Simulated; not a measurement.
Run report: Si₄H₁₁ClF₂, single-point calculation

- system: Si₄H₁₁ClF₂
- method: RKS PBE0-D4/def2-TZVPP

The geometry is the product side of a reaction. The geometry comes from this level: PBE0-D4/def2-TZVP.

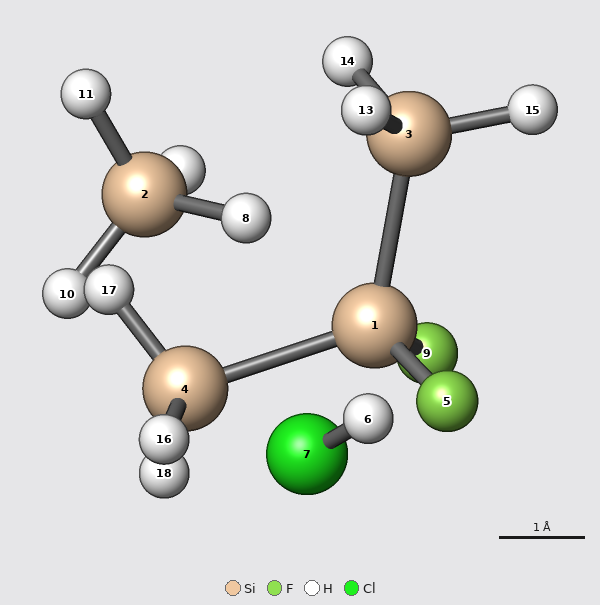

Figure 1. The structure (ball-and-stick view, seen at a tilt; atoms are numbered from 1 in the order of the input).

Results in brief:

```json
{"quantity": "outcome", "value": "converged"}
{"quantity": "total energy", "value": "−49630.5794 eV"}
{"quantity": "mean-field energy", "value": "−49630.1475 eV"}
{"quantity": "dispersion energy", "value": "−0.4319 eV"}
{"quantity": "SCF solution under orbital rotations", "value": "stable"}
{"quantity": "HOMO", "value": "−8.04 eV"}
{"quantity": "LUMO", "value": "−1.15 eV"}
{"quantity": "hardware", "value": "4 CPU threads and a GPU, shared host"}
{"quantity": "wall time", "value": "7.5 s (CPU time 7.5 s)"}
{"quantity": "peak memory", "value": "1.1 GiB"}
```

Input:
```yaml
crystal:
  periodic: [false, false, false]
  atoms:
    - {symbol: Si, position_ang: [0.100066, 0.173756, -1.768031]}
    - {symbol: Si, position_ang: [0.114911, 0.004079, 2.705964]}
    - {symbol: Si, position_ang: [1.794492, -1.450023, -1.645901]}
    - {symbol: Si, position_ang: [-1.959306, -0.319138, -0.733145]}
    - {symbol: F, position_ang: [-0.178848, 0.493106, -3.310892]}
    - {symbol: H, position_ang: [0.122910, 2.846543, 0.275710]}
    - {symbol: Cl, position_ang: [-0.405119, 3.428399, 1.292555]}
    - {symbol: H, position_ang: [0.533654, 0.174011, 1.290098]}
    - {symbol: F, position_ang: [0.677838, 1.555903, -1.164971]}
    - {symbol: H, position_ang: [-1.314975, 0.370149, 2.843988]}
    - {symbol: H, position_ang: [0.299829, -1.423202, 3.076286]}
    - {symbol: H, position_ang: [0.958381, 0.861109, 3.572881]}
    - {symbol: H, position_ang: [1.281526, -2.698815, -2.269136]}
    - {symbol: H, position_ang: [2.126821, -1.715045, -0.222757]}
    - {symbol: H, position_ang: [3.004983, -0.986771, -2.372511]}
    - {symbol: H, position_ang: [-2.884253, -0.859253, -1.763934]}
    - {symbol: H, position_ang: [-1.738567, -1.356884, 0.308223]}
    - {symbol: H, position_ang: [-2.534147, 0.902179, -0.114528]}
basis:
  gaussian: {orbitals: def2-TZVPP}
hamiltonian: {xc: pbe0, dispersion: d4}
output: {orbitals: {seedname: orbitals}}
```

Command:
```bash
dft run in.yaml --threads 4 --pin off --events-out ev --progress --plain --max-ram 66560MiB --backend cuda --devices 0, --max-vram 37GiB
```

The program's output:
```
Functional definition: PBE0
  name "PBE0"
  cite "Adamo & Barone, J. Chem. Phys. 110, 6158 (1999) doi:10.1063/1.478522"
  cite "Perdew, Burke & Ernzerhof, Phys. Rev. Lett. 77, 3865 (1996) doi:10.1103/PhysRevLett.77.3865"
  parent pbe
  parameter a = 0.25
  parameter kappa = 0.804
  parameter beta = 0.06672455060314922
  exchange = (1 - a)*pbe_x(kappa = kappa, mu = beta*pi^2/3) + a*exact_x
  correlation = pbe_c(beta = beta)
2450 factors; their error is unknown
mean field evaluation 1: about -49627.1541 eV, gradient 4.3e1 eV
mean field evaluation 2: about -49624.5413 eV, gradient 6.4e1 eV
mean field evaluation 4: about -49630.0242 eV, gradient 1.6e0 eV
mean field evaluation 8: about -49630.0315 eV, gradient 1.8e-1 eV
mean field evaluation 16: about -49630.1475 eV, gradient 1.3e-4 eV
mean field -49630.14745318 eV, -1823.8742783823 hartree, gradient 1.7e-5 eV, S^2 0.000000; 0 other end points of the search recorded, 0 dependent functions left out
reference -49630.14750121 eV, -1823.8742801473 hartree; 51, 51 occupied and 375, 375 virtual orbitals, 2450 factors
Total energy: -49630.57936599 eV, -1823.8901508851 hartree
```

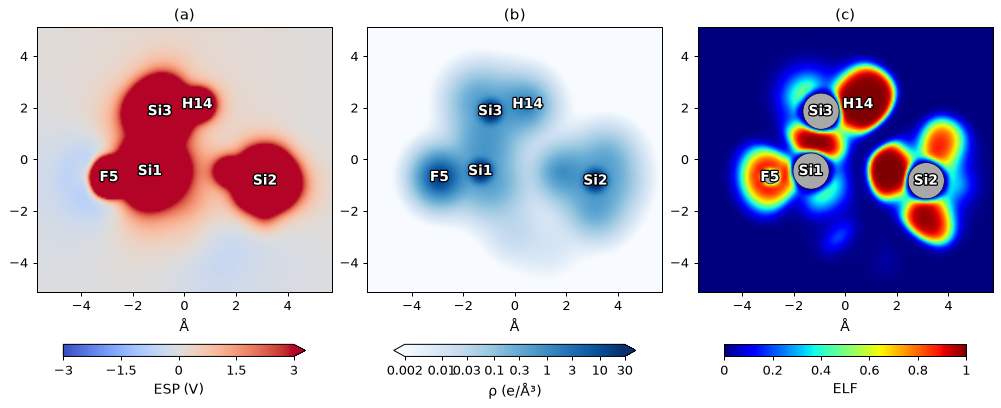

Figure 2. (a) molecular electrostatic potential; (b) total electron density; (c) ELF on the plane of atoms Si3, Si1 and F5. Grey discs, where drawn, cover atomic cores. The section cuts through Si, F and H sites. Si–Si (2.35 Å): ρ at the midpoint is about 0.66 e/Å³; the ELF peaks at about 1 between the atoms, which marks localised, shared-pair bonding.

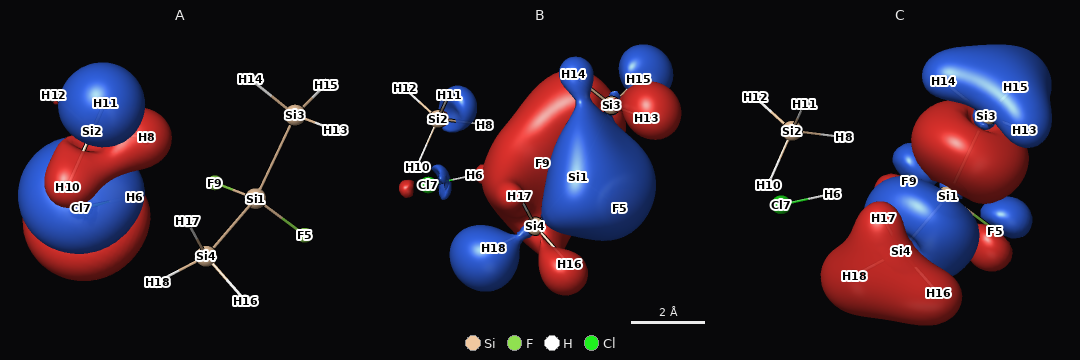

Figure 3. Three frontier orbitals at ±0.06 Å⁻³ᐟ² (blue and red are the two phases). A is the HOMO−1 (−9.16 eV). C is the HOMO (−8.04 eV). It lies mainly on Si1 (30 %), Si3 (25 %) and Si4 (25 %). B is the LUMO (−1.15 eV). By Hirshfeld shares it lies mainly on Si1 (35 %), Si4 (20 %) and Si3 (15 %). The HOMO–LUMO gap is 6.89 eV between the orbital energies.

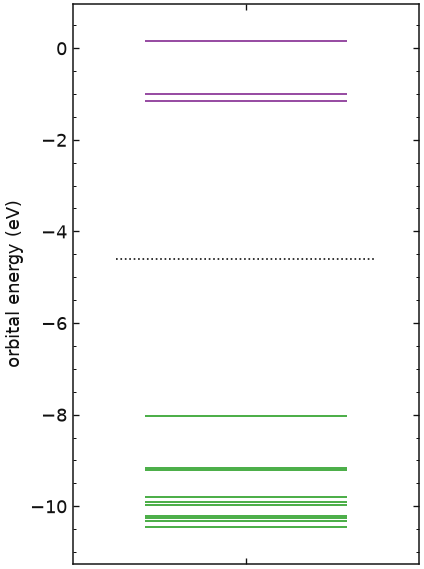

Figure 4. Orbital energies near the frontier; the dotted line parts filled from empty levels, and levels within 0.02 eV of each other stand side by side. Highest filled −8.04 eV, lowest empty −1.15 eV, 6.89 eV apart.

Hardware used: one NVIDIA H100 GPU, with 4 threads of AMD EPYC 7R13. The machine and GPU were shared with other jobs. The program was a development build.
